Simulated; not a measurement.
# LaRhSi₃ seen along its three axes

LaRhSi₃ in the tetragonal space group I4mm; a = 4.238 Å and c = 9.799 Å. Cell and atoms were relaxed with PBEsol.

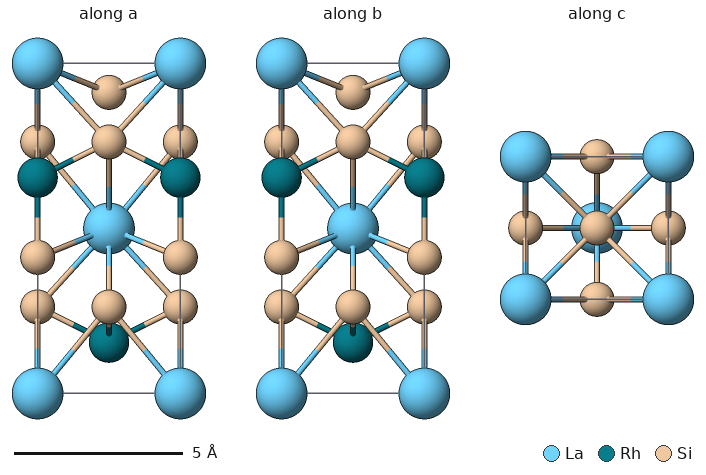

Down c the outline of the cell is a square, 4.24 Å on a side. The other two views show the cell's height c = 9.80 Å.

Atoms that lie behind one another merge in such a view: the 27 balls drawn show at 17 places down a, 17 places down b and 9 places down c.

Measured cost: 7.5 s on 1 × NVIDIA GB200 (shared by up to 2 runs) with 16 threads of Arm Neoverse V2, shared host (cell relaxation, PBEsol, LaSi3Rh, 5 atoms, k-mesh 12×12×12, cutoff 420 eV).
